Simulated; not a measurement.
# How Lu reflects light

Lu, hexagonal, space group P6₃/mmc (No. 194); a = 3.503 Å and c = 5.551 Å. The response was computed with PBE, for independent particles, on a mesh of 15 × 15 × 7 k-points. The carriers enter as a Drude term with a damping of 0.05 eV, which is set by hand. The field points along the optic axis.

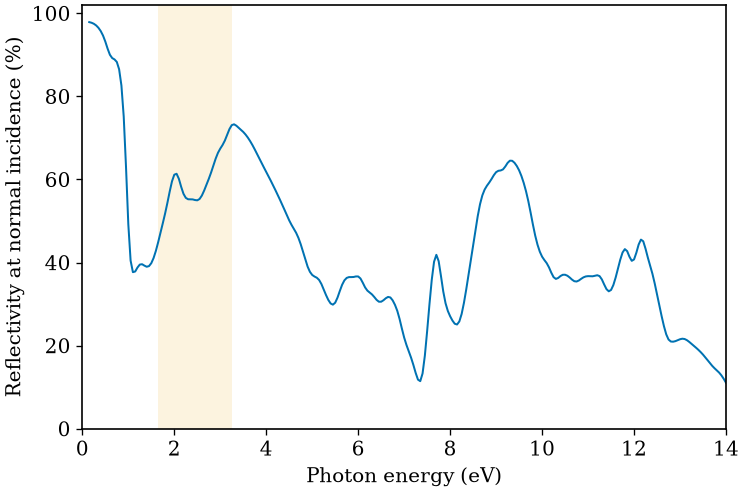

At 0.5 eV the metal reflects 93 % of the light. Within the visible range (shaded) the value runs between 45 and 73 %. The carriers alone would have a plasma energy of 4.9 eV; transitions between bands shape the curve as well.

Local fields are left out.

Run time: 2.7 min on 4 threads of Intel Xeon at 2.50GHz (Skylake/Cascade Lake), shared host (SCF and optical response, PBE, Lu, 2 atoms, k-mesh 10×10×6, cutoff 420 eV, dense mesh 15×15×7).
